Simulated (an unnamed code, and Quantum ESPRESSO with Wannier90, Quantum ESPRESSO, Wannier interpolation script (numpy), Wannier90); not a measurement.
# MnPd in the unnamed code and in Quantum ESPRESSO with Wannier90

The same cell of MnPd goes through two programs. Which numbers are robust?

Program: unnamed code, and Quantum ESPRESSO with Wannier90. Level of theory: PBE, plane waves, spinors with spin–orbit coupling; Wannier interpolation. Results are calculated unless marked as measured.

In doubt: a PseudoDojo file used here is known to give poor structures and forces (steps 5, 6, 7), which bears on pressures, cells, forces and phonons.

## (1) The structure

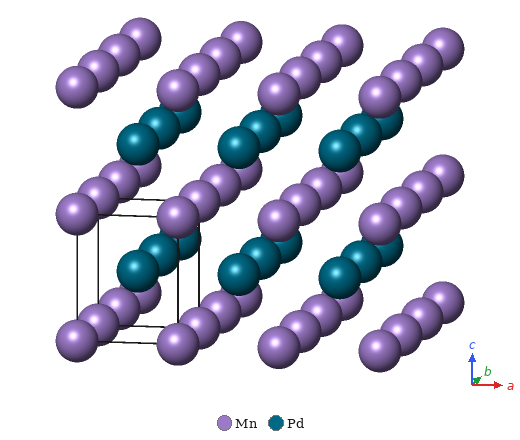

Start, viewed slightly off an axis; manganese light purple, palladium blue. 3×3×2 cells are drawn. Some periodic images of atoms are drawn too.

The cell is taken from the Crystallography Open Database. 

## (2) SCF on spinors, the unnamed code

Anomalous and spin Hall currents need spin–orbit coupling here, so the states are spinors from the start. The run fixes the density and the energy scale for the windows of the Wannier step. With the coupling on, the direction of the moments lowers the symmetry and decides which components may be finite. A path through the zone is solved too, as a test for the model.

Starting order: parallel moments, majority spin along (0.00, 0.00, 1.00).

Contents of input.yaml:

```yaml
crystal:
  lattice:
    - [2.877, 0.0, 0.0]
    - [0.0, 2.877, 0.0]
    - [0.0, 0.0, 3.585]
  atoms:
    - { symbol: Mn, position: [0.0, 0.0, 0.0], spin: 3.5, spin_axis: [0.0, 0.0, 1.0] }
    - { symbol: Pd, position: [0.5, 0.5, 0.5] }
kpoints:
  mp_grid: { grid: [7, 7, 6] }
  band_path:
    path:
      - [0.0, 0.0, 0.0]
      - [0.0, 0.5, 0.0]
      - [0.5, 0.5, 0.0]
      - [0.0, 0.0, 0.0]
      - [0.0, 0.0, 0.5]
      - [0.0, 0.5, 0.5]
    npoints: 15
scf:
  occupations: { method: fermi_dirac, width: 0.05 }
  n_extra_bands: 21
  max_iter: 120
hamiltonian:
  xc: pbe
  pseudopotentials: { kind: nc_fr }
magnetization:
  noncollinear: true
  spin_orbit: true
basis:
  ecutwfc: 1040.0
output:
  write_bands: true
  eigenvalues: true
checkpoint:
  write: ck
```

Run with:

```bash
$ dft run input.yaml --threads 2 --pin off --max-ram 6144MiB --backend cpu --events-out ev --progress --plain --runs-dir out
```

Numbers of over 12 decimals in the logs are rounded to 6 here.

Log:

```text
Warning: basis.ecutwfc = 1040 eV is below the records' recommended 1306.14654 eV, and the density's cutoff is lower with it unless basis.ecutrho_ratio is high enough to keep the records' density cutoff: compare with a run at a higher cutoff
scf.n_extra_bands = 21 over 33 filled bands (N_el = 33.0): the run solves 54 bands
Engine: dft, aarch64-unknown-linux-gnu
Pseudopotentials: kind: nc_fr
[...]
k-point 0: bands = [... 29 lower, 15.9380, 16.5467, 16.7382, 16.8833, 18.1332, 19.0279, 19.9840, 20.0112, ... 17 higher]
  k-point 1: bands = [... 29 lower, 15.9658, 16.4463, 16.4487, 16.5963, 17.9645, 18.6808, 19.5935, 19.7502, ... 17 higher]
  k-point 2: bands = [... 29 lower, 15.7960, 15.8791, 16.0922, 16.1827, 17.0915, 17.1026, 17.6145, 19.2412, ... 17 higher]
  k-point 39: bands = [... 29 lower, 16.2574, 16.3920, 16.4672, 16.8062, 17.7015, 19.7919, 20.3980, 22.6826, ... 17 higher]
[key lines of the parts left out:]
SCF converged after 13 iterations
Magnetization: |M| = 4.3896 μB,  M = (-0.0000, -0.0000, +4.3896) μB
Free energy (F): -6650.332959 eV
Fermi energy:    17.506221 eV
```

Run time: 51 s. Hardware: 2 threads of Arm Neoverse V2, shared host; peak memory 0.66 GiB.

Numbers from this step:

- Fermi energy: 17.51 eV
- magnetization: 4.390 μB

The run ends ferromagnetic, in the typed pattern.

The cutoff lies under the one recommended for these potentials, to save time; total energies need not be converged at it.

## (3) Wannier functions

The dense sums are done on a tight-binding model made from this coarse mesh. The frozen window covers the Fermi energy, where the model has to be best; the outer window reaches high to give the trial orbitals states to project on.

Trial orbitals: Mn 4s, Mn 4p, Mn 3d, Pd 5s, Pd 5p and Pd 4d (36 spinor functions). The windows are counted from the Fermi energy of the run before: outer to 41.2 eV above it, frozen to 3.0 eV.

input.yaml, the sections that differ from step 2:

```yaml
kpoints:
  mp_grid: { grid: [7, 7, 6] }
checkpoint:
  read: ck
  post_process_only: true
output:
  wannier:
    kmesh: [5, 5, 4]
    projections:
      - { species: Mn, l: s, shell: 4 }
      - { species: Mn, l: p, shell: 4 }
      - { species: Mn, l: d, shell: 3 }
      - { species: Pd, l: s, shell: 5 }
      - { species: Pd, l: p, shell: 5 }
      - { species: Pd, l: d, shell: 4 }
    seedname: w
    disentanglement:
      window: [9.36, 58.71]
      frozen_window: [9.36, 20.51]
      conv_tol: 1.0e-07
      mix: 1.0
    minimise: true
    conv_tol: 1.0e-05
    max_iter: 1500
    write_tb: true
    ahc: { kmesh: [15, 15, 12], sigma_tolerance_s_per_cm: 25.0 }
# crystal, scf, hamiltonian, magnetization, basis: as in step 2
```

Log:

```text
[...]
Mn: the file doesn't list 4p, so it is added from the neutral free atom
Pd: the file doesn't list 5s, so it is added from the neutral free atom
Pd: the file doesn't list 5p, so it is added from the neutral free atom
[...]
Crystal: 2 atoms, lattice volume = 29.674 Å³
Basis set: ecut = 1040 eV, 2291 PW (Γ)
Bands: 54, of which v1, the nominal top of the filled ones, is band 33 counted from 1 (32 counted from 0)
[...]
WARN: <dir> 2712 periodic images of 2600 elements of H(R) lie 4.88e-4 to 1.95e-3 Å beyond their element's nearest image, near the 9.77e-4 Å window within which an element is shared among its images; whether they share it moves the interpolated H(k) by 3.9e-2 eV (Frobenius norm, root mean square over the Brillouin zone); at the model's own mesh points H(k) does not change
[key lines of the parts left out:]
Magnetization: |M| = 4.3896 μB,  M = (-0.0000, +0.0000, +4.3896) μB
Free energy (F): -6650.332959 eV
Fermi energy:    17.506221 eV
```

The job ended after 2.4 min (2 threads; peak memory 1.4 GiB; 4.8 min of CPU time).

Read from the output:

- gauge-invariant spread: 24.88 Å²
- total spread: 31.16 Å²
- line searches of the spread: 55
- subspace iterations: 95
- mean miss of frozen states between mesh points: 0.004667 eV

The run warns that some states missed the solver's threshold; the test on the path below shows whether that reached the model.

## (4) Berry-phase sums

Now the model is summed over the zone. Several meshes show the convergence; the finer ones use the symmetry of the state to skip equivalent points.

A script picks the subspace from the projections, lowers the spread by a short descent, and takes spin and orbital operators from the orthonormalised projections. Pairs of states closer than 0.02 eV are damped in the spin and orbital sums (the key broadening serves the optics alone). Meshes are rounded to multiples of the Wannier mesh, and the results are averaged over the point group, which imposes its zeros and equalities. The tops of the windows are set anew from the energies on the Wannier mesh. Vectors are given as (σ_yz, σ_zx, σ_xy). The axis is that of the majority spin, which the programs print as a positive magnetization (up less down electrons); the magnetic moment of electrons points against their spin, so papers that count along it give the other sign.

Contents of berry.in:

```
seed = w
model = projections
fermi_energy = 17.50622
temperature = 100
threads = 2
electrons = 17
moments = 0.000 0.000 3.690  -0.000 0.000 0.365
meshes = 20 20 16  40 40 32  60 60 48
reduce_mesh = true
outer_window = 9.36 57.70
frozen_window = 9.36 20.51
subspace_iterations = 15
spread_steps = 150
start = atomic
broadening = 0.2
plane = -0.5 -0.0 -0.5  1 0 0  0 0 1
plane_points = 61
node_window = 0.2
node_mesh = 14
tight_binding_limit = true
bands_file = bands.tsv
path = 0 0 0  0 0.5 0  0.5 0.5 0  0 0 0  0 0 0.5  0 0.5 0.5
check_window = 1.5
```

Run with:

```bash
$ python berry.py berry.in
```

Log:

```text
Wannier interpolation of Berry-phase quantities

 bands 86, functions 36, k-points 100 (5 5 4), neighbours 6
 states in the outer window: 59 to 69; frozen: 20 to 24
 subspace: Omega_I = 25.4201 A^2 after 15 iterations; least singular value of the projections 4.83e-02; spread descent 45 steps; share on the trial orbitals 0.9896
 total spread 41.3508 A^2
   n      centre (A)                     spread (A^2)
   1    0.0000    0.0000    0.0000     1.4592
   2    0.0000    0.0000    0.0000     1.4837
   3    0.0000    0.0000    0.0000     1.7762
   4    0.0000    0.0000    0.0000     1.9162
   5    0.0000    0.0000    0.0000     1.7094
   6    0.0000    0.0000    0.0000     1.8589
[...]
sums are averaged over 16 operations of the point group (8 with time reversal)
 Fermi level of the model for 17 electrons at 100 K: 17.5039 eV (-2 meV from the typed one)

 bands on the path within 1.5 eV of the Fermi level: miss against the run's own, r.m.s. 17.1 meV, largest 147 meV (857 levels)
 model ready after 14 s

 anomalous Hall conductivity at the Fermi level (S/cm)
   mesh            T = 0: yz          zx          xy    |  T: yz          zx          xy       seconds   points summed
   20   20   16          0.0         0.0      -486.3  |         0.0         0.0      -451.7       8.0      6400
   40   40   32          0.0         0.0      -333.6  |         0.0         0.0      -309.3      11.5      7500
   60   60   48          0.0         0.0      -337.5  |         0.0         0.0      -295.5      24.0     19600
 mesh 20 20 16: spin Hall z:xy x:yz y:zx      30.5      65.2    -161.6; orbital     494.8     229.8    1249.8; Nernst   0.000   0.000  -0.545
 mesh 40 40 32: spin Hall z:xy x:yz y:zx      13.1     242.4     -15.0; orbital     608.9     518.8    1416.5; Nernst   0.000   0.000   0.353
 mesh 60 60 48: spin Hall z:xy x:yz y:zx      -1.6     271.1     -32.1; orbital     604.6     362.2    1333.6; Nernst   0.000   0.000  -0.870
 without the off-diagonal position elements, mesh 40 40 32, at T:         0.0         0.0      -306.7
 largest part removed by the averaging on the shifted mesh 20 20 16 (noise of model and mesh): ahc 24, shc 144, ohc 281

 at the Fermi level, T = 100 K: states below 17.003, density of states 0.839 /eV a cell
 anomalous Nernst conductivity yz zx xy (A/(m K)):     0.000     0.000    -0.870
 plasma energies xx yy zz (eV):    5.483    5.483    7.330
 spin moment of the model (muB):    0.000    0.000    4.389
 orbital moment about the atoms (muB):   0.0000   0.0000   0.0462
 spin Hall conductivity ((hbar/e) S/cm); rows current, columns field
   x         0.0        0.0        0.0
             0.0        0.0      271.1
             0.0       32.1        0.0
   y         0.0        0.0     -271.1
             0.0        0.0        0.0
           -32.1        0.0        0.0
   z         0.0       -1.6        0.0
             1.6        0.0        0.0
             0.0        0.0        0.0
 orbital (atom-centred) Hall conductivity ((hbar/e) S/cm); rows current, columns field
   x         0.0        0.0        0.0
             0.0        0.0      362.2
             0.0    -1333.6        0.0
   y         0.0        0.0     -362.2
             0.0        0.0        0.0
          1333.6        0.0        0.0
   z         0.0      604.6        0.0
          -604.6        0.0        0.0
             0.0        0.0        0.0
[...]
curvature map on 61 x 61 points: largest |Omega| x y z (A^2)       23.0        0.0      430.4

 touching points of neighbouring bands within 0.2 eV: 15 found (5 s; the search isn't exhaustive)
    k (fractional)              lower band  E-EF (eV)  Chern number
   0.4448  -0.3569   0.0000       16       0.008 line or unresolved
  -0.3569   0.4448   0.0000       16       0.008 line or unresolved
  -0.5000  -0.5000  -0.3397       17      -0.120       +1
  -0.5000  -0.1911   0.3939       16      -0.182 line or unresolved
  -0.1911  -0.5000   0.3939       16      -0.182 line or unresolved
   0.5000   0.1911  -0.3939       16      -0.182 line or unresolved
   0.1911   0.5000  -0.3939       16      -0.182 line or unresolved
  -0.1911  -0.5000  -0.3939       16      -0.182 line or unresolved
  -0.5000  -0.1911  -0.3939       16      -0.182 line or unresolved
  -0.5000   0.0000   0.4164       17      -0.045       +1
   0.0000  -0.5000   0.4164       17      -0.045       +1
   0.1911   0.5000   0.3939       16      -0.182 line or unresolved
   0.5000   0.1911   0.3939       16      -0.182 line or unresolved
   0.5000   0.0000  -0.4164       17      -0.045       -1
   0.0000   0.5000  -0.4164       17      -0.045       -1

 done after 74 s
```

It took 74 s on 2 threads; peak memory 0.43 GiB; 2.1 min of CPU time.

The model follows the run's bands within 1.5 eV of the Fermi energy to 17 meV r.m.s. and 147 meV at worst, inside the 50 and 400 meV that were set as limits.

On the meshes from coarse to fine the Hall conductivity along the spin axis at 100 K reads -452, -309 and -295 S/cm. The last step changes it by about 5 %.

On the meshes from coarse to fine the spin Hall component z:xy at 100 K reads 30, 13 and -2 (hbar/e) S/cm. The value is small, and the last step changes it by about 15.

T = 100 K, mesh [60, 60, 48]. The anomalous Hall conductivity, xy by shift of the Fermi energy, zero at the neutral filling:

| shift of the Fermi energy (eV) | anomalous Hall conductivity, xy (S/cm) |
| --- | --- |
| -1.50 | -1077 |
| -1.25 | -2991 |
| -1.00 | -1429 |
| -0.75 | -194 |
| -0.50 | -744 |
| -0.25 | -261 |
| 0.00 | -295 |
| 0.25 | -132 |
| 0.50 | -449 |
| 0.75 | -389 |
| 1.00 | -302 |
| 1.25 | -77.5 |
| 1.50 | -261 |

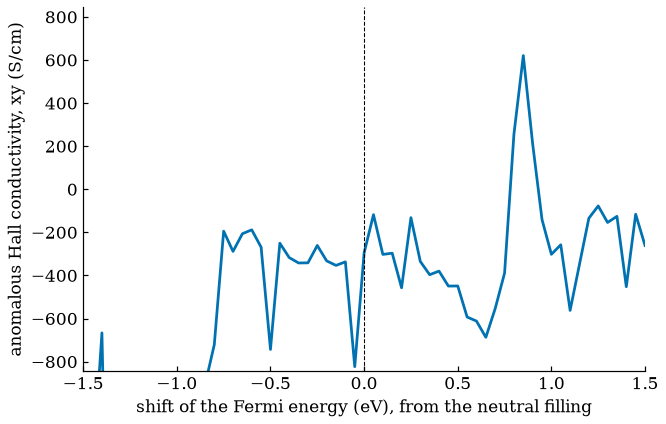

Anomalous Hall conductivity, xy against shift of the Fermi energy.

T = 100 K, mesh [60, 60, 48]. Spin Hall conductivity, z:xy against shift of the Fermi energy, zero at the neutral filling:

| shift of the Fermi energy (eV) | spin Hall conductivity, z:xy ((hbar/e) S/cm) |
| --- | --- |
| -1.4 | 809 |
| -1.2 | 861 |
| -1.0 | 949 |
| -0.8 | 547 |
| -0.6 | 248 |
| -0.4 | 99.7 |
| -0.2 | 48.4 |
| 0.0 | -1.60 |
| 0.2 | -23.3 |
| 0.4 | -14.4 |
| 0.6 | 13.6 |
| 0.8 | 321 |
| 1.0 | 66.3 |
| 1.2 | -8.20 |
| 1.4 | 119 |

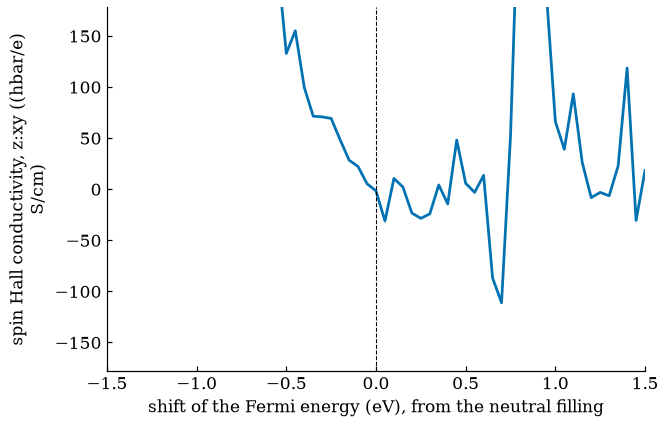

Spin Hall conductivity, z:xy, plotted against shift of the Fermi energy.

## (5) Self-consistent run, Quantum ESPRESSO

The second program starts from the same cell and the same pattern of moments (typed as fractions of the valence charge, somewhat larger).

Starting order: parallel moments, majority spin along (0.00, 0.00, 1.00).

Contents of scf.in:

```
&control
  calculation = 'scf', prefix = 'w', outdir = './tmp', pseudo_dir = './pseudo'
/
&system
  ibrav = 0, nat = 2, ntyp = 2
  ecutwfc = 82
  occupations = 'smearing', smearing = 'fd', degauss = 0.003675
  nbnd = 55
  noncolin = .true., lspinorb = .true.
  starting_magnetization(1) = 0.350, angle1(1) = 0.0000, angle2(1) = 0.0000
/
&electrons
  conv_thr = 1e-09, mixing_beta = 0.4, mixing_mode = 'plain', electron_maxstep = 100
/
CELL_PARAMETERS angstrom
 2.87700000 0.00000000 0.00000000
 0.00000000 2.87700000 0.00000000
 0.00000000 0.00000000 3.58500000
ATOMIC_SPECIES
 Mn 1.0 Mn.upf
 Pd 1.0 Pd.upf
ATOMIC_POSITIONS crystal
 Mn 0.00000000 0.00000000 0.00000000
 Pd 0.50000000 0.50000000 0.50000000
K_POINTS automatic
 7 7 6 0 0 0
```

Run with:

```bash
$ OMP_NUM_THREADS=1 mpirun -n 2 pw.x -nk 2 -in scf.in > scf.out
```

Log:

```text
[excerpt: banner, timings and solver notes left out]
Program PWSCF v.7.5 starts
     bravais-lattice index     =            0
     lattice parameter (alat)  =       5.4367  a.u.
     unit-cell volume          =     200.2468 (a.u.)^3
     number of atoms/cell      =            2
     number of atomic types    =            2
     number of electrons       =        33.00
     number of Kohn-Sham states=           55
[...]
Called by *egterg:
     Called by h_psi:
     General routines
     Parallel routines
=------------------------------------------------------------------------------=
   JOB DONE.
=------------------------------------------------------------------------------=
=------------------------------------------------------------------------------=
   JOB DONE.
=------------------------------------------------------------------------------=
[key lines of the parts left out:]
total magnetization       =     0.00     0.00     4.39 Bohr mag/cell
!    total energy              =    -488.79728352 Ry
the Fermi energy is    17.5058 ev
convergence has been achieved in  13 iterations
```

Numbers from this step:

```
Fermi energy           : 17.51 eV
magnetization          : 0, 0, 4.39 μB
absolute magnetization : 4.49 μB
```

The run ends ferromagnetic, in the typed pattern.

## (6) Non-self-consistent run

This interface needs every point of a uniform mesh, without symmetry, and many empty states for the outer window.

Contents of nscf.in:

```
&control
  calculation = 'nscf', prefix = 'w', outdir = './tmp', pseudo_dir = './pseudo', verbosity = 'low'
/
&system
  ibrav = 0, nat = 2, ntyp = 2
  ecutwfc = 82
  occupations = 'smearing', smearing = 'fd', degauss = 0.003675
  nbnd = 90
  noncolin = .true., lspinorb = .true.
  starting_magnetization(1) = 0.350, angle1(1) = 0.0000, angle2(1) = 0.0000
  nosym = .true., noinv = .true.
/
&electrons
  conv_thr = 1e-09, mixing_beta = 0.4, mixing_mode = 'plain', electron_maxstep = 100, diago_full_acc = .true.
/
CELL_PARAMETERS angstrom
 2.87700000 0.00000000 0.00000000
 0.00000000 2.87700000 0.00000000
 0.00000000 0.00000000 3.58500000
ATOMIC_SPECIES
 Mn 1.0 Mn.upf
 Pd 1.0 Pd.upf
ATOMIC_POSITIONS crystal
 Mn 0.00000000 0.00000000 0.00000000
 Pd 0.50000000 0.50000000 0.50000000
K_POINTS crystal
100
 0.0000000000 0.0000000000 0.0000000000 0.01000000
 0.0000000000 0.0000000000 0.2500000000 0.01000000
 0.0000000000 0.0000000000 0.5000000000 0.01000000
 ... (the rest of the uniform mesh)
```

Run with:

```bash
$ OMP_NUM_THREADS=1 mpirun -n 2 pw.x -nk 2 -in nscf.in > nscf.out
```

Log:

```text
[excerpt: banner, timings and solver notes left out]
[banner, memory and clock lines left out]
     bravais-lattice index     =            0
     lattice parameter (alat)  =       5.4367  a.u.
     unit-cell volume          =     200.2468 (a.u.)^3
     number of atoms/cell      =            2
     number of atomic types    =            2
     number of electrons       =        33.00
     number of Kohn-Sham states=           90
     kinetic-energy cutoff     =      82.0000  Ry
     charge density cutoff     =     328.0000  Ry
[...]
new r_m :   0.3888 (alat units)  2.1136 (a.u.) for type    2
     The potential is recalculated from file :
     ./tmp/w.save/charge-density
     Starting wfcs are   38 randomized atomic wfcs +   52 random wfcs
     Band Structure Calculation
     End of band structure calculation
     Number of k-points >= 100: set verbosity='high' to print the bands.
     the Fermi energy is    17.4470 ev
     (compare with:    17.5058 eV, computed in scf)
     XML data file, pseudopotentials, collected wavefunctions
```

## (7) Overlaps, projections and spin matrices

Overlaps between neighbouring points give spreads and the position operator; the spin matrices serve the spin current.

Contents of pw2wan.in:

```
&inputpp
  outdir = './tmp', prefix = 'w', seedname = 'w'
  write_mmn = .true., write_amn = .true., write_spn = .true., spn_formatted = .true.
/
```

Run with:

```bash
$ OMP_NUM_THREADS=1 mpirun -n 2 pw2wannier90.x -in pw2wan.in > pw2wannier90.out
```

Log:

```text
[excerpt: banner, timings and solver notes left out]
[banner, memory and clock lines left out]
     Reading nscf_save data
     ./tmp/w.save/
     IMPORTANT: XC functional enforced from input :
     Exchange-correlation= PBE
                           (   1   4   3   4   0   0   0)
     Any further DFT definition will be discarded
     Please, verify this is what you really want
     Reading collected, re-writing distributed wavefunctions
      Spin CASE ( non-collinear )
  Wannier mode is: standalone
  -----------------
  *** Reading nnkp
  -----------------
[...]
0.000000    0.000000    0.000000  1  1  1    1.000000
[... cut ...]
  *** Compute  A projections
  Number of local k points =      100
  AMN calculated
  ---------------
  *** Compute  M
  ---------------
  Number of local k points =      100
  MMN calculated
  ------------------
  *** Compute  Spin
  ------------------
  Number of local k points =      100
  SPIN calculated
  *** Orbital terms are not computed
  *** SHC terms are not computed
  ----------------
  *** Write bands
  ----------------
  *** Plot info is not printed
  *** Parity info is not printed
  ------------
  *** Stop pp
  ------------
     Internal routines:
     Internal routines:
```

(Continued in part 2 of 2.)

[Logs and program files are shortened in this print: banners, set-up blocks, solver, clock and traceback lines can be left out without a mark of their own.]

[Logs are printed without paths, hosts, clocks, repeated set-up lines and the standing remarks that a program may print on its own settings, such as how far it seeks lower states.]

[Hosts, paths, dates, database ids (printed as entryN), source tags and the programs' standing remarks are cut or masked in the printed files.]

[Where a cell is said to come from a database of computed structures, the database is the Materials Project.]

[Lattice constants of own cells that a recipe calls measured were typed without a cited source.]
